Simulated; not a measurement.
System: TaCuN2, space group R-3m, 4 atoms in the cell, a database entry, rescaled.

```cif
data_structure
_symmetry_space_group_name_H-M 'P 1'
_symmetry_Int_Tables_number 1
_cell_length_a 3.1487
_cell_length_b 3.1487
_cell_length_c 6.1128
_cell_angle_alpha 104.925
_cell_angle_beta 90.000
_cell_angle_gamma 120.000
_cell_volume 50.11
loop_
_atom_site_label
_atom_site_type_symbol
_atom_site_fract_x
_atom_site_fract_y
_atom_site_fract_z
_atom_site_occupancy
Ta1 Ta 0.50000 0.00000 0.50000 1
Cu1 Cu 0.00000 0.00000 0.00000 1
N1 N 0.11900 0.23800 0.35700 1
N2 N 0.88100 0.76200 0.64300 1
```

Method: DFT with PBEsol, PAW plane waves, spin-orbit coupling, 7×7×7 k mesh, 420 eV cutoff.

What will the band structure look like? The path is Γ–T–H2–H0–L–Γ–S0–S2–F–Γ.

The bands leave a gap. The gap along this path is 0.86 eV and indirect, from the valence-band top at T to the conduction-band bottom between H0 and L; the smallest direct gap is 1.38 eV, between H0 and L. The direct gaps are 1.76 eV at H2, 1.76 eV at H0 and 1.43 eV at T.

The atoms aren't at rest in this cell (largest force 6.1 eV/Å), so the relaxed material can differ. The cell is at 14 GPa in this functional.

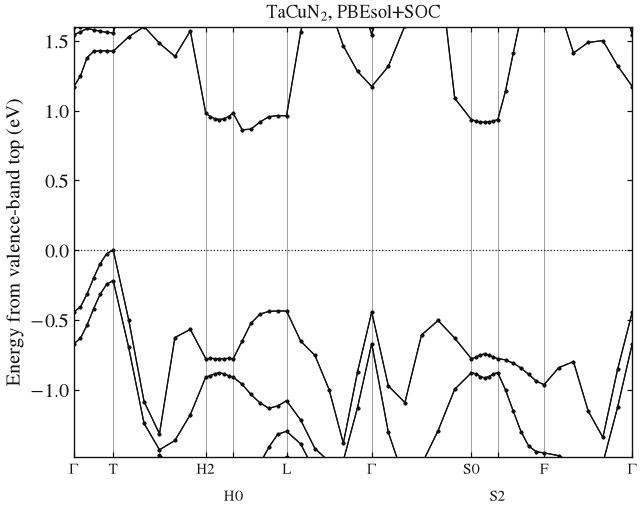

Band structure. Energies are counted from the top of the valence band. The path runs straight from each named point to the next. The path has few k points, so lines between them are rough.

Cost: the run behind this (4 atoms in its input) took 41 s (wall time) on 2 threads (processor not recorded). The program was a development build.
